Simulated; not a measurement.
# GeCF (quartet): SPW92, PBE, r2SCAN, PBE0, B3LYP over vertical spin and charge gaps and displaced geometries, cc-pVDZ

Aim: run GeCF (quartet) with these functionals over vertical spin and charge gaps and displaced geometries, and hold them against the top wave-function level at the same points.

Program: an electronic-structure code, Gaussian basis. Level of theory: cc-pVDZ, all electrons in the functionals. These are calculated values, not measurements.

To be run: SPW92, PBE, r2SCAN, PBE0, B3LYP, at charge 0, quartet; charge 0, doublet; charge 0, sextet; charge 1, triplet; charge 1, quintet; displaced geometry v1; displaced geometry v2 (not every functional at every point).

33 further runs of the same task are left out: 10 for a known fault of the program, 8 that didn't finish, 15 set aside as unsound or not needed.

## 1. The geometry

The geometry is a PBE0/def2-TZVP stationary point (not a proven minimum). No spin-orbit coupling is included. The filled d shell of Ge may be among the frozen orbitals whatever the setting's name suggests; the logs give the count.

3 atoms, charge 0, spin multiplicity 4.

Atoms are counted from 1 here; the program's logs count them from 0.

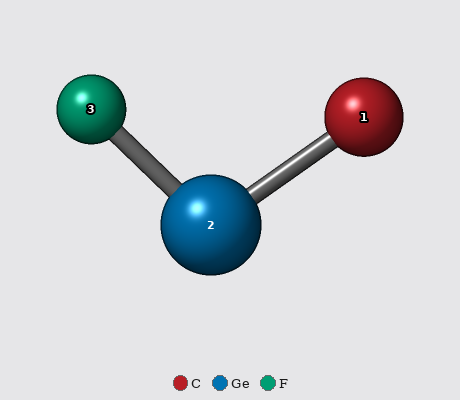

The structure; carbon red, germanium blue, fluorine teal; atoms are numbered from 1 in the order of the file.

No dispersion term is added. B3LYP takes the VWN-RPA correlation.

The geometry shown and the zero of energy belong to the point charge 0, quartet. The yardstick, UCCSDT(Q), and other wave-function levels (R restricted, U unrestricted, valence and pair active spaces) come from earlier runs.

## 2. SPW92, charge 0, quartet

File in.yaml:

```yaml
crystal:
  periodic: [false, false, false]
  atoms:
    - {symbol: C, position_ang: [0.000000, -1.003813, 1.529108]}
    - {symbol: Ge, position_ang: [0.000000, 0.345191, 0.093628]}
    - {symbol: F, position_ang: [0.000000, -0.685225, -1.324681]}
basis:
  gaussian: {orbitals: cc-pVDZ}
magnetization: {spin_polarized: true, initial_magnetization: 3}
hamiltonian: {xc: {name: SPW92}}
```

Started as:

```console
$ dft run in.yaml --threads 1 --pin off --events-out ev --progress --plain --max-ram 2393MiB
```

Log, shortened:

```text
Functional definition: SPW92
  name "SPW92"
  cite "Dirac, Proc. Camb. Phil. Soc. 26, 376 (1930) doi:10.1017/S0305004100016108"
  cite "Slater, Phys. Rev. 81, 385 (1951) doi:10.1103/PhysRev.81.385"
  cite "Perdew & Wang, Phys. Rev. B 45, 13244 (1992) doi:10.1103/PhysRevB.45.13244"
[...]
691 factors; their error is unknown
[...]
mean field -60153.33472016 eV, -2210.5942775711 hartree, gradient 1.5e-5 eV, S^2 3.753054; 0 other end points of the search recorded, 0 dependent functions left out
reference -60153.33474249 eV, -2210.5942783917 hartree; 25, 22 occupied and 30, 33 virtual orbitals, 691 factors
Total energy: -60153.33474249 eV, -2210.5942783917 hartree
```

Run time: 0.51 s. Hardware: 1 thread of AMD EPYC 9R14, shared host.

From the report: ⟨S²⟩ of the determinant 3.753 (pure quartet: 3.75).

## 3. SPW92, charge 1, triplet

in.yaml: that of step 2 with these lines changed.

```diff
@@ -8,3 +8,4 @@
   gaussian: {orbitals: cc-pVDZ}
-magnetization: {spin_polarized: true, initial_magnetization: 3}
+total_charge: 1
+magnetization: {spin_polarized: true, initial_magnetization: 2}
 hamiltonian: {xc: {name: SPW92}}
```

Same command.

Log, shortened:

```text
Functional definition: SPW92
  name "SPW92"
  cite "Dirac, Proc. Camb. Phil. Soc. 26, 376 (1930) doi:10.1017/S0305004100016108"
  cite "Slater, Phys. Rev. 81, 385 (1951) doi:10.1103/PhysRev.81.385"
  cite "Perdew & Wang, Phys. Rev. B 45, 13244 (1992) doi:10.1103/PhysRevB.45.13244"
[...]
691 factors; their error is unknown
[...]
mean field -60143.70962035 eV, -2210.2405616773 hartree, gradient 1.0e-5 eV, S^2 2.016570; 7 other end points of the search recorded, 0 dependent functions left out
reference -60143.70964400 eV, -2210.2405625466 hartree; 24, 22 occupied and 31, 33 virtual orbitals, 691 factors
Total energy: -60143.70964400 eV, -2210.2405625466 hartree
```

It took 1.7 s on 1 thread of AMD EPYC 9R14, shared host.

From the report: ⟨S²⟩ of the determinant 2.017 (pure triplet: 2.00).

From charge 0, quartet: +928.7 kJ/mol.

## 4. PBE, charge 0, quartet

in.yaml: that of step 3 with these lines changed.

```diff
@@ -8,4 +8,4 @@
   gaussian: {orbitals: cc-pVDZ}
-total_charge: 1
-magnetization: {spin_polarized: true, initial_magnetization: 2}
-hamiltonian: {xc: {name: SPW92}}
+magnetization: {spin_polarized: true, initial_magnetization: 3}
+hamiltonian: {xc: {name: PBE}}
+output: {orbitals: {seedname: orbitals}}
```

The command is unchanged.

Log, shortened:

```text
Functional definition: PBE
  name "PBE"
  cite "Perdew, Burke & Ernzerhof, Phys. Rev. Lett. 77, 3865 (1996) doi:10.1103/PhysRevLett.77.3865"
  parent pbe
[...]
691 factors; their error is unknown
[...]
mean field -60254.18757136 eV, -2214.3005514924 hartree, gradient 2.7e-5 eV, S^2 3.752808; 0 other end points of the search recorded, 0 dependent functions left out
reference -60254.18759676 eV, -2214.3005524258 hartree; 25, 22 occupied and 30, 33 virtual orbitals, 691 factors
Total energy: -60254.18759676 eV, -2214.3005524258 hartree
```

Wall time 1.1 s (1 thread of AMD EPYC 9R14, shared host).

From the report: ⟨S²⟩ of the determinant 3.753 (pure quartet: 3.75).

## 5. PBE, charge 0, doublet

in.yaml: that of step 4 with these lines changed.

```diff
@@ -8,3 +8,3 @@
   gaussian: {orbitals: cc-pVDZ}
-magnetization: {spin_polarized: true, initial_magnetization: 3}
+magnetization: {spin_polarized: true, initial_magnetization: 1}
 hamiltonian: {xc: {name: PBE}}
```

Launched as before.

Log, shortened:

```text
Functional definition: PBE
  name "PBE"
  cite "Perdew, Burke & Ernzerhof, Phys. Rev. Lett. 77, 3865 (1996) doi:10.1103/PhysRevLett.77.3865"
  parent pbe
[...]
691 factors; their error is unknown
[...]
mean field -60253.82144913 eV, -2214.2870967486 hartree, gradient 2.7e-6 eV, S^2 1.598646; 16 other end points of the search recorded, 0 dependent functions left out
reference -60253.82147332 eV, -2214.2870976376 hartree; 24, 23 occupied and 31, 32 virtual orbitals, 691 factors
Total energy: -60253.82147332 eV, -2214.2870976376 hartree
```

Wall time 12 s (1 thread of AMD EPYC 9R14, shared host).

From the report: ⟨S²⟩ of the determinant 1.599 (pure doublet: 0.75). The determinant is far from a pure spin state, so its energy mixes those of several spin states (harmless only where they are near-degenerate, as at dissociation).

From charge 0, quartet: +35.3 kJ/mol.

## 6. PBE, charge 0, sextet

in.yaml: that of step 5 with these lines changed.

```diff
@@ -8,3 +8,3 @@
   gaussian: {orbitals: cc-pVDZ}
-magnetization: {spin_polarized: true, initial_magnetization: 1}
+magnetization: {spin_polarized: true, initial_magnetization: 5}
 hamiltonian: {xc: {name: PBE}}
```

Same command.

Log, shortened:

```text
Functional definition: PBE
  name "PBE"
  cite "Perdew, Burke & Ernzerhof, Phys. Rev. Lett. 77, 3865 (1996) doi:10.1103/PhysRevLett.77.3865"
  parent pbe
[...]
691 factors; their error is unknown
[...]
mean field -60249.87536620 eV, -2214.1420808756 hartree, gradient 3.5e-5 eV, S^2 8.752684; 0 other end points of the search recorded, 0 dependent functions left out
reference -60249.87539447 eV, -2214.1420819146 hartree; 26, 21 occupied and 29, 34 virtual orbitals, 691 factors
Total energy: -60249.87539447 eV, -2214.1420819146 hartree
```

Run time: 1.1 s. Hardware: 1 thread of AMD EPYC 9R14, shared host.

From the report: ⟨S²⟩ of the determinant 8.753 (pure sextet: 8.75).

From charge 0, quartet: +416.1 kJ/mol.

## 7. PBE, charge 1, triplet

in.yaml: that of step 6 with these lines changed.

```diff
@@ -8,3 +8,4 @@
   gaussian: {orbitals: cc-pVDZ}
-magnetization: {spin_polarized: true, initial_magnetization: 5}
+total_charge: 1
+magnetization: {spin_polarized: true, initial_magnetization: 2}
 hamiltonian: {xc: {name: PBE}}
```

Launched as before.

Log, shortened:

```text
Functional definition: PBE
  name "PBE"
  cite "Perdew, Burke & Ernzerhof, Phys. Rev. Lett. 77, 3865 (1996) doi:10.1103/PhysRevLett.77.3865"
  parent pbe
[...]
691 factors; their error is unknown
[...]
mean field -60244.78083232 eV, -2213.9548602087 hartree, gradient 3.3e-5 eV, S^2 2.004587; 9 other end points of the search recorded, 0 dependent functions left out
reference -60244.78085871 eV, -2213.9548611783 hartree; 24, 22 occupied and 31, 33 virtual orbitals, 691 factors
Total energy: -60244.78085871 eV, -2213.9548611783 hartree
```

Wall time 3.5 s (1 thread of AMD EPYC 9R14, shared host).

From the report: ⟨S²⟩ of the determinant 2.005 (pure triplet: 2.00).

From charge 0, quartet: +907.6 kJ/mol.

## 8. PBE, charge 1, quintet

in.yaml: that of step 7 with these lines changed.

```diff
@@ -9,3 +9,3 @@
 total_charge: 1
-magnetization: {spin_polarized: true, initial_magnetization: 2}
+magnetization: {spin_polarized: true, initial_magnetization: 4}
 hamiltonian: {xc: {name: PBE}}
```

The command is unchanged.

Log, shortened:

```text
Functional definition: PBE
  name "PBE"
  cite "Perdew, Burke & Ernzerhof, Phys. Rev. Lett. 77, 3865 (1996) doi:10.1103/PhysRevLett.77.3865"
  parent pbe
[...]
691 factors; their error is unknown
[...]
mean field -60242.90245381 eV, -2213.8858310715 hartree, gradient 7.6e-5 eV, S^2 6.002747; 1 other end points of the search recorded, 0 dependent functions left out
reference -60242.90248223 eV, -2213.8858321160 hartree; 25, 21 occupied and 30, 34 virtual orbitals, 691 factors
Total energy: -60242.90248223 eV, -2213.8858321160 hartree
```

It took 1.4 s on 1 thread of AMD EPYC 9R14, shared host.

From the report: ⟨S²⟩ of the determinant 6.003 (pure quintet: 6.00).

From charge 0, quartet: +1088.8 kJ/mol.

## 9. PBE, displaced geometry v1

File in.yaml:

```yaml
crystal:
  periodic: [false, false, false]
  atoms:
    - {symbol: C, position_ang: [-0.008055, -1.000412, 1.546780]}
    - {symbol: Ge, position_ang: [-0.008888, 0.332449, 0.100147]}
    - {symbol: F, position_ang: [0.039076, -0.638657, -1.360776]}
basis:
  gaussian: {orbitals: cc-pVDZ}
magnetization: {spin_polarized: true, initial_magnetization: 3}
hamiltonian: {xc: {name: PBE}}
output: {orbitals: {seedname: orbitals}}
```

The command is unchanged.

Log, shortened:

```text
Functional definition: PBE
  name "PBE"
  cite "Perdew, Burke & Ernzerhof, Phys. Rev. Lett. 77, 3865 (1996) doi:10.1103/PhysRevLett.77.3865"
  parent pbe
[...]
691 factors; their error is unknown
[...]
mean field -60254.18969651 eV, -2214.3006295902 hartree, gradient 2.4e-5 eV, S^2 3.752799; 0 other end points of the search recorded, 0 dependent functions left out
reference -60254.18972196 eV, -2214.3006305252 hartree; 25, 22 occupied and 30, 33 virtual orbitals, 691 factors
Total energy: -60254.18972196 eV, -2214.3006305252 hartree
```

It took 0.99 s on 1 thread of AMD EPYC 9R14, shared host.

From the report: ⟨S²⟩ of the determinant 3.753 (pure quartet: 3.75).

From charge 0, quartet: -0.2 kJ/mol.

## 10. PBE, displaced geometry v2

File in.yaml:

```yaml
crystal:
  periodic: [false, false, false]
  atoms:
    - {symbol: C, position_ang: [0.131725, -1.005273, 1.520357]}
    - {symbol: Ge, position_ang: [-0.033150, 0.352105, 0.096471]}
    - {symbol: F, position_ang: [0.043471, -0.710735, -1.330018]}
basis:
  gaussian: {orbitals: cc-pVDZ}
magnetization: {spin_polarized: true, initial_magnetization: 3}
hamiltonian: {xc: {name: PBE}}
output: {orbitals: {seedname: orbitals}}
```

The command is unchanged.

Log, shortened:

```text
Functional definition: PBE
  name "PBE"
  cite "Perdew, Burke & Ernzerhof, Phys. Rev. Lett. 77, 3865 (1996) doi:10.1103/PhysRevLett.77.3865"
  parent pbe
[...]
691 factors; their error is unknown
[...]
mean field -60254.20531311 eV, -2214.3012034897 hartree, gradient 2.9e-5 eV, S^2 3.752787; 0 other end points of the search recorded, 0 dependent functions left out
reference -60254.20533819 eV, -2214.3012044113 hartree; 25, 22 occupied and 30, 33 virtual orbitals, 691 factors
Total energy: -60254.20533819 eV, -2214.3012044113 hartree
```

It took 0.99 s on 1 thread of AMD EPYC 9R14, shared host.

From the report: ⟨S²⟩ of the determinant 3.753 (pure quartet: 3.75).

From charge 0, quartet: -1.7 kJ/mol.

## 11. r2SCAN, charge 0, quartet

File in.yaml:

```yaml
crystal:
  periodic: [false, false, false]
  atoms:
    - {symbol: C, position_ang: [0.000000, -1.003813, 1.529108]}
    - {symbol: Ge, position_ang: [0.000000, 0.345191, 0.093628]}
    - {symbol: F, position_ang: [0.000000, -0.685225, -1.324681]}
basis:
  gaussian: {orbitals: cc-pVDZ}
magnetization: {spin_polarized: true, initial_magnetization: 3}
hamiltonian: {xc: {name: r2SCAN}}
output: {forces: true}
```

Launched as before.

Log:

```text
Functional definition: r2SCAN
  name "r2SCAN"
  cite "Furness, Kaplan, Ning, Perdew & Sun, J. Phys. Chem. Lett. 11, 8208 (2020) doi:10.1021/acs.jpclett.0c02405"
  cite "Furness, Kaplan, Ning, Perdew & Sun, J. Phys. Chem. Lett. 11, 9248 (2020) doi:10.1021/acs.jpclett.0c03077"
  parent r2scan
  parameter k0 = 0.174
  parameter k1 = 0.065
  parameter a1 = 4.9479
  exchange = r2scan_x(k0 = k0, k1 = k1, a1 = a1)
  correlation = r2scan_c
691 factors; their error is unknown
mean field evaluation 1: about -60261.0812 eV, gradient 2.7e1 eV
mean field evaluation 2: about -60240.5929 eV, gradient 6.6e1 eV
mean field evaluation 4: about -60264.6622 eV, gradient 2.5e0 eV
mean field evaluation 8: about -60264.7053 eV, gradient 1.4e-1 eV
mean field evaluation 16: about -60264.6895 eV, gradient 1.4e-4 eV
mean field -60264.68954239 eV, -2214.6864918090 hartree, gradient 3.9e-5 eV, S^2 3.756186; 0 other end points of the search recorded, 0 dependent functions left out
the calculation of the forces begins
reference -60264.68955073 eV, -2214.6864921156 hartree; 25, 22 occupied and 30, 33 virtual orbitals, 691 factors
Total energy: -60264.68955073 eV, -2214.6864921156 hartree
Atom 0 at     0.000000    -1.003813     1.529108 Å, force    -0.000000    -0.082382     0.081257 eV/Å
Atom 1 at     0.000000     0.345191     0.093628 Å, force     0.000000     0.412871     0.365253 eV/Å
Atom 2 at     0.000000    -0.685225    -1.324681 Å, force     0.000000    -0.330489    -0.446510 eV/Å
Dipole moment:    -0.000000     0.393360     0.072356 e Å
```

It took 3 s on 1 thread of AMD EPYC 9R14, shared host.

From the report: ⟨S²⟩ of the determinant 3.756 (pure quartet: 3.75).

## 12. r2SCAN, charge 0, doublet

in.yaml: that of step 11 with these lines changed.

```diff
@@ -8,4 +8,3 @@
   gaussian: {orbitals: cc-pVDZ}
-magnetization: {spin_polarized: true, initial_magnetization: 3}
+magnetization: {spin_polarized: true, initial_magnetization: 1}
 hamiltonian: {xc: {name: r2SCAN}}
-output: {forces: true}
```

Same command.

Log, shortened:

```text
Functional definition: r2SCAN
  name "r2SCAN"
  cite "Furness, Kaplan, Ning, Perdew & Sun, J. Phys. Chem. Lett. 11, 8208 (2020) doi:10.1021/acs.jpclett.0c02405"
  cite "Furness, Kaplan, Ning, Perdew & Sun, J. Phys. Chem. Lett. 11, 9248 (2020) doi:10.1021/acs.jpclett.0c03077"
  parent r2scan
[...]
691 factors; their error is unknown
[...]
mean field -60264.27087684 eV, -2214.6711061339 hartree, gradient 1.8e-6 eV, S^2 1.638363; 13 other end points of the search recorded, 0 dependent functions left out
reference -60264.27088509 eV, -2214.6711064372 hartree; 24, 23 occupied and 31, 32 virtual orbitals, 691 factors
Total energy: -60264.27088509 eV, -2214.6711064372 hartree
```

Wall time 29 s (1 thread of AMD EPYC 9R14, shared host).

From the report: ⟨S²⟩ of the determinant 1.638 (pure doublet: 0.75). The determinant is far from a pure spin state, so its energy mixes those of several spin states (harmless only where they are near-degenerate, as at dissociation).

From charge 0, quartet: +40.4 kJ/mol.

(Part 1 of 3 ends here.)
